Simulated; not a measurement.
Single-point calculation of Sn8BH3O8 (part 1 of 2)

Sn8BH3O8 (slab, 20 atoms in the cell), computed with DFT PBE+D3(BJ), scalar-relativistic, plane waves, PAW, no spin polarisation.

The structure derives from an entry of the Crystallography Open Database. It belongs to a series of runs on one base structure; here: BH3 at a top Sn site.

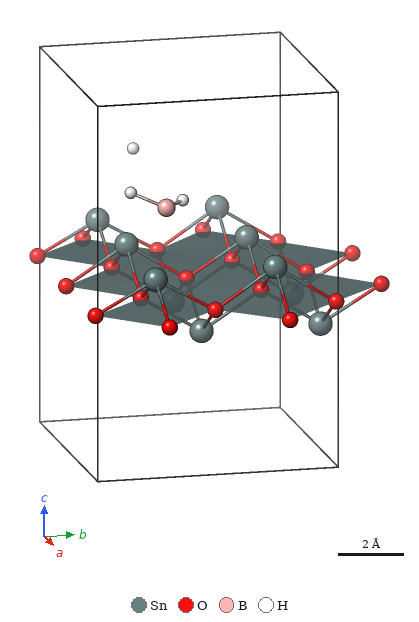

**Figure 1.** The structure (polyhedral view of the cell of the calculation, with the vacuum cut short, seen slightly off an axis; polyhedra are completed across the faces of the cell). An atom can appear more than once, as a periodic image.

Summary:

| quantity | value |
| --- | --- |
| outcome | converged |
| electrons treated | 166 |
| free energy | −52939.0298 eV |
| work function, top face | 4.94 eV |
| work function, bottom face | 3.83 eV |
| Fermi energy | −1.230 eV |
| gap on the k-point mesh | 3.04 eV |
| work function (upper face) | 4.94 eV |
| largest force (length of the vector) | 0.015 eV/Å |
| hardware | 4 threads of Arm Neoverse V2, 24 GiB of memory available, shared host |
| wall time | 13 min (CPU time 52 min) |
| peak memory | 7.6 GiB |

Remarks:

Warnings of the run: the exchange-correlation potential is rough where the density is thin.

Input:
```yaml
crystal:
  lattice:
    - [7.6384202623, 0.0, 0.0]
    - [0.0, 7.6384202623, 0.0]
    - [0.0, 0.0, 23.0107459403]
  atoms:
    - { symbol: Sn, position: [0.2567478154, -0.0136886405, 0.3943242311] }
    - { symbol: Sn, position: [0.2579066603, 0.4909355871, 0.3940846865] }
    - { symbol: Sn, position: [0.7528227128, -0.0143039731, 0.3941929862] }
    - { symbol: Sn, position: [0.7517290386, 0.4914798793, 0.3939982672] }
    - { symbol: O, position: [0.004767492, -0.0099912868, 0.4457703893] }
    - { symbol: O, position: [0.0048929525, 0.4880368105, 0.444105246] }
    - { symbol: O, position: [0.5049142799, -0.0115032748, 0.4455014453] }
    - { symbol: O, position: [0.5049334762, 0.4882624541, 0.4464106745] }
    - { symbol: O, position: [0.2537747031, 0.2385701703, 0.4453246812] }
    - { symbol: O, position: [0.2548977507, 0.738354847, 0.4457598755] }
    - { symbol: O, position: [0.7555209308, 0.2384565094, 0.4445224145] }
    - { symbol: O, position: [0.7549106651, 0.7383232021, 0.4461926519] }
    - { symbol: Sn, position: [0.0043399991, 0.2394731411, 0.4909245181] }
    - { symbol: Sn, position: [0.0048563279, 0.7363747846, 0.4986468169] }
    - { symbol: Sn, position: [0.505793315, 0.2385334109, 0.4985081872] }
    - { symbol: Sn, position: [0.5047423944, 0.7386863015, 0.4982543882] }
    - { symbol: B, position: [-0.0167512267, 0.2896278091, 0.5875722352] }
    - { symbol: H, position: [0.1232856759, 0.3586571187, 0.5972089857] }
    - { symbol: H, position: [0.8578135083, 0.3880955703, 0.5858908421] }
    - { symbol: H, position: [0.9581015287, 0.1476195792, 0.6091988327] }
basis:
  ecutwfc: 600.0
  fft_grid_basis: typed
kpoints:
  mp_grid: { grid: [8, 8, 1] }
hamiltonian:
  xc: pbe
  dispersion: d3bj
  pseudopotentials: { kind: paw }
scf:
  occupations: { method: gaussian, width: 0.05 }
output:
  forces: true
  eigenvalues: true
  band_densities:
    - { e_range: [-3.5, -2.7] }
    - { e_range: [-2.7, -2.1] }
    - { e_range: [-2.1, -1.75] }
    - { e_range: [-1.75, 0.0] }
    - { e_range: [0.0, 1.75] }
    - { e_range: [1.75, 2.1] }
    - { e_range: [2.1, 2.7] }
    - { e_range: [2.7, 3.3] }
  band_residual_tolerance: 1.0e-05
  write_potential: true
  elf: true
  write_density: true
  volumetric_format: npy
efield:
  axis: 3
  dipole_correction: true
  ramp_width: 0.04
checkpoint:
  read: start.run
  write: ck
  compress: false
  write_wavefunctions: false
  write_every: 100000
```

Launched with:
```bash
dft run input.yaml --threads 4 --pin off --max-ram 8847MiB --backend cpu --events-out ev --progress --plain --runs-dir out
```

The program's output:
```
Engine: dft, aarch64-unknown-linux-gnu
Pseudopotentials: kind: paw
Pseudopotential: Sn, paw, valence charge 14, recommended cutoff 420 eV (normal), Sn.paw
Pseudopotential: O, paw, valence charge 6, recommended cutoff 420 eV (normal), O.paw
Pseudopotential: B, paw, valence charge 3, recommended cutoff 420 eV (normal), B.paw
Pseudopotential: H, paw, valence charge 1, recommended cutoff 420 eV (normal), H.paw
Functional definition: PBE
  parameter kappa = 0.804
  parameter beta = 0.06672455060314922
  exchange = pbe_x(kappa = kappa, mu = beta*pi^2/3)
  correlation = pbe_c(beta = beta)
Crystal: 20 atoms, lattice volume = 1342.573 Å³
Basis set: ecut = 600 eV, 44735 PW (Γ), exchange–correlation on 128×128×384 points (8 copies of the dense FFT grid, shifted against one another)
Bands: 103, of which v1, the nominal top of the filled ones, is band 83 counted from 1 (82 counted from 0)
Symmetry: 1 space group operations
Space group: P1 (ITA 1), of the structure as read, at distance tolerance 1.1e-4 Å
k-points: 34 of 64 (time reversal used)
Non-local potential: Sn, projectors of the file, l = 0: 2, l = 1: 2, l = 2: 2, l = 3: 2
Non-local potential: O, projectors of the file, l = 0: 2, l = 1: 2, l = 2: 1
Non-local potential: B, projectors of the file, l = 0: 2, l = 1: 2, l = 2: 1
Non-local potential: H, projectors of the file, l = 0: 2, l = 1: 1
PAW form: soft (Blöchl's): semilocal exchange-correlation on the pseudo side does not see the compensation charge
PAW one-centre angular grid: Sn, 590 points (default); XC on 64 Gauss nodes
PAW one-centre angular grid: O, 110 points (default); XC on 64 Gauss nodes
PAW one-centre angular grid: B, 110 points (default); XC on 64 Gauss nodes
PAW one-centre angular grid: H, 110 points (default); XC on 64 Gauss nodes
Initial density: read from a saved state, or passed on in memory by an earlier SCF of this step, an earlier step, the calling program or the single point that the run made first
Stability of the state it starts from, as read at its close in the unpolarized treatment: not read negative (Ritz values of 1 − χ₀K, real part plus size of imaginary part, from 1.0 to 1.3, by its mixing steps under no symmetry)
Initial wavefunctions: pseudopotential atomic-orbital guess
Functional: x = pbe(κ = 0.804, μ = 0.2195149727645171), c = pbe(β = 0.06672455060314922)
iter 1 solved again at ethr=2.55e-7 eV; its pass at ethr=3.10e-3 eV (dr2=4.24e-4 eV) is discarded
SCF iter   1: F=—  HF=-52939.029509 eV  |F-HF|=—  |Δ(HF+E_count)|=         —  Δρ=1.53e-6  dr2=2.74e-8  ethr=2.55e-7  p=-0.357 e·Å  D=-4.81e-2 V/Å  ΔV_dip=1.11 eV  dr2_dipole=7.75e-13  V_vac-E_F(+/−)=4.94/3.83 eV  ⟨swp⟩=5.3  Hψ=27253  notcnv=0  defer=5
efield: sawtooth ramp at fractional position 0.9800 (handed on by an earlier solve), width 0.0400; the density the first Hamiltonian is built on has a dipole p = -0.357 e·Å; the dipole correction subtracts the counter field D = -4.81e-2 V/Å, which shifts the + side's vacuum level by +1.11 eV against the − side's; the planar-averaged density in the ramp window peaks in size at 7.0e-7 e/Å³
eigensolver tolerance schedule: the retry pair's looser diagonalisation over-reported the residual by 15445.60 of it (diagonalisation noise at an unbounded share of the residual, at the tolerance the schedule requests for it); recorded, not acted on — ethr = c·dr2/N_el stays at c = 1.0e-1
preconditioner: auto → Resta (q_TF=auto, 1.926 Å⁻¹)  ε∞=1.5  [insulator: Δε(μ)=3.036 eV  Ē_g=17.618 eV  σ=0.050 eV  W_gap=1.00  n_scr=178 (ndim 8)  ℏωp=13.1 eV  f_vac=0.703  D(μ)=0.00/eV (n_scr^D=0)  ε∞_Penn≈1.5  vacuum switching on, ρ_ref=2.3e-2 e/Å³]
SCF iter   2: F=—  HF=-52939.029773 eV  |F-HF|=—  |Δ(HF+E_count)|=   2.64e-4  Δρ=1.13e-6  dr2=1.79e-8  ethr=1.65e-11  p=-0.357 e·Å  D=-4.81e-2 V/Å  ΔV_dip=1.11 eV  dr2_dipole=2.99e-12  V_vac-E_F(+/−)=4.94/3.83 eV  ⟨swp⟩=35.6  Hψ=39746  notcnv=0
iter 3 met the thresholds in force, and the SCF goes on: an eigenvalue changes by 18.87 meV, over its tolerance of 10.00 meV (output.eigenvalues, Limitations)
SCF iter   3: F=-52939.029773 eV  HF=-52939.029773 eV  |F-HF|=1.75e-10  |Δ(HF+E_count)|=   1.27e-9  Δρ=5.64e-7  dr2=3.80e-9  ethr=1.08e-11  p=-0.357 e·Å  D=-4.81e-2 V/Å  ΔV_dip=1.11 eV  dr2_dipole=1.33e-13  V_vac-E_F(+/−)=4.94/3.83 eV  ⟨swp⟩=13.7  Hψ=26131  notcnv=0
SCF iter   4: F=-52939.029773 eV  HF=-52939.029773 eV  |F-HF|=3.93e-10  |Δ(HF+E_count)|=   1.17e-9  Δρ=2.93e-7  dr2=1.42e-9  ethr=2.29e-12  p=-0.357 e·Å  D=-4.81e-2 V/Å  ΔV_dip=1.11 eV  dr2_dipole=1.62e-12  V_vac-E_F(+/−)=4.94/3.83 eV  ⟨swp⟩=12.7  Hψ=25479  notcnv=0
SCF 1 converged in 4 iterations: F = -52939.029773 eV  dr2 = 1.42e-9
  greatest PAW one-centre occupation: 0.994 electrons in one spin orbital (limit 2), on the Sn atom at site 12 (counted from 0), in its partial waves of l = 2
```

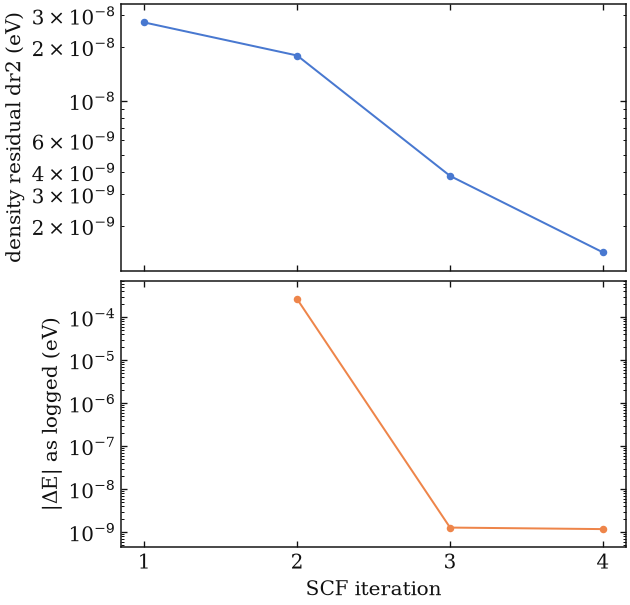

**Figure 2.** Convergence of the self-consistent field: density residual dr2 and size of the energy change against the SCF iteration. The residual falls at every step.

```
NSCF: frozen V_eff on 12 k-points
efield: sawtooth ramp at fractional position 0.9800 (kept from the solve that this one continues, or follows in the run), width 0.0400; the density the first Hamiltonian is built on has a dipole p = -0.357 e·Å; the dipole correction subtracts the counter field D = -4.81e-2 V/Å, which shifts the + side's vacuum level by +1.11 eV against the − side's; the planar-averaged density in the ramp window peaks in size at 7.0e-7 e/Å³
WARN: The output density's exchange-correlation potential varies sharply where the density is thin. Do not read a vacuum level from v_tot or v_xc, or from such a field of the output density. On a cell that repeats whose density bears no net charge and no dipole along the vacuum's axis use v_es (v_loc + v_h of the components); under efield.dipole_correction with no amplitude use v_es + v_field, which holds any external_charges[].barrier, or the levels of the report's work_function block, which leave it out; under a non-zero efield.amplitude the vacuum is tilted and has no level; on a cell that repeats and bears such a dipole with no correction it is tilted too, and efield.dipole_correction with no amplitude gives each side of its ramp a level where efield: is served; in a cell that repeats whose density bears a net charge (total_charge, or a fill off its count) it is curved and has none; of a slab under crystal.periodic whose density bears no net charge use v_es, which has a level on each side, short of where the two are joined; of another it falls or rises all the way out and has none; of a slab beside external_charges read slab_vacuum_level instead, which it has where they leave it neutral. The grid or the basis barely resolves most such structure, and the values can differ between equally converged runs; as a rule a tighter scf.convergence.dr2_threshold does not remove it. Where the density itself ripples (under the LDA too) a higher basis.ecutwfc lessens it. The files hold the spikes' plane waves up to the density's cutoff. Files: v_tot_of_output_density and the like, and their columns of v_z.tsv (output.write_potential); v_xc_of_output_density and the like, and their columns of v_comp_z.tsv (output.write_potential_components). Measured: with its Gaussian average of σ = 0.25 Å subtracted twice, the exchange-correlation potential is over 0.1 eV at 407 of the grid points where the equally averaged density (valence and model cores) is under 1e-3 e/Å³, and 0.568 eV at the most among them, at an averaged density of 9.8e-4 e/Å³. The input density's (outcome.potential() and, of a run that writes arrays, v_tot and v_xc) is over 0.1 eV, so measured, at 407 points of its own thin density, 0.568 eV at the most. See output.write_potential in the manual, Limitations
SCF converged after 4 iterations
an eigenvalue changed by more than its tolerance at an iteration that met the thresholds in force, so the SCF went on 1 time: the last check was not made
the last check of whether an eigenvalue changes by more than its tolerance under the output density was not made (no_room)
Free energy (F): -52939.029773 eV
Harris-Foulkes:  -52939.029773 eV  (|F-HF|=3.93e-10)
Internal energy: -52939.029773 eV  (E = F + TS)
E sigma→0 (E₀):  -52939.029773 eV
Fermi energy:    -1.230363 eV
Dipole field:    D = -0.048100 V/Å  (p = -0.356880 e·Å, saw-weighted, corrected)
Work function:   Φ+ = 4.9389 eV   Φ− = 3.8321 eV
Levels:          The Fermi level and band energies are counted from a zero that moves with the ramp; work functions are not
--- Per-component energies (eV) ---
  E_band       = -2586.354861
  E_kinetic    = 2977.685397
  E_local      = -120139.847269  (includes V_loc(G=0)·N_el)
  E_nonlocal   = 144.923043
  E_hartree    = 59578.152062
  E_xc         = -3707.792166
  E_vxc        = -1590.048710  (∫ρ·V_xc dr)
  E_paw        = -34432.227914  (= ΣΔE_a)
  E_vpaw       = -3126.333665  (= ΣTr[D̂ρ^β])
  E_aug_tail   = 0.004632  (compensation charges beyond the density's cutoff)
  E_efield     = 0.008583  (sawtooth field / dipole correction)
  E_vefield    = -9.039247  (∫n·V_field dr)
  E_ewald      = 42642.490261
  E_disp       = -2.426402  (pairwise vdW)
  E_smearing   = -0.000000  (= −TS)
  E_closure    = -0.000000  (closes the sum)
  Σ components = -52939.029773   (vs F -52939.029773, Δ=0.00e0)
```
